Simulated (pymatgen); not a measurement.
# Se: X-ray powder diffraction

Selenium in the trigonal space group P3₂21; a = 4.355 Å and c = 4.949 Å. The X-ray powder pattern was calculated from the crystal structure from 2° to 25° for Mo Kα₁ radiation (0.7093 Å) (kinematic theory, neutral, spherical atoms, the atoms at rest). Lines under 1 % of the strongest are left out.

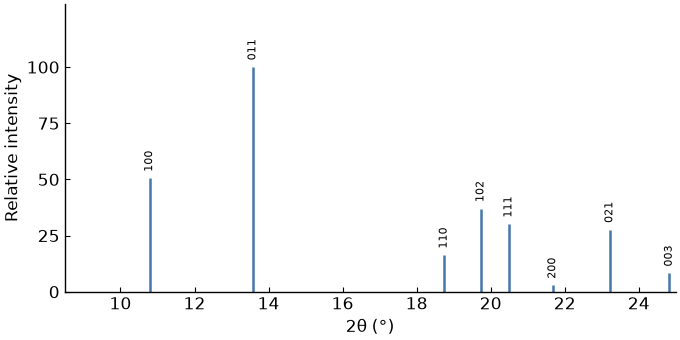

(011) dominates at 2θ = 13.58° (d = 3.000 Å). The next strongest, (100) at 10.79°, reaches 50 % of it. The first line, (100) at 10.79°, comes from the widest-spaced planes that reflect noticeably, 3.772 Å apart. Five lines reach a fifth of the strongest: (100), (011), (102), (111) and (021).

```
2θ (°)  d (Å)  hkl  planes  relative intensity
 10.79  3.772  100       6                  50
 13.58  3.000  011      12                 100
 18.75  2.178  110       6                  16
 19.74  2.069  102      12                  37
 20.50  1.993  111      12                  30
 21.68  1.886  200       6                   3
 23.22  1.762  021      12                  28
 24.83  1.650  003       2                   8
```

Cost of the run (pymatgen, X-ray powder pattern, Se): 1.2 s of wall time on 1 thread of Arm Neoverse V2, shared host.
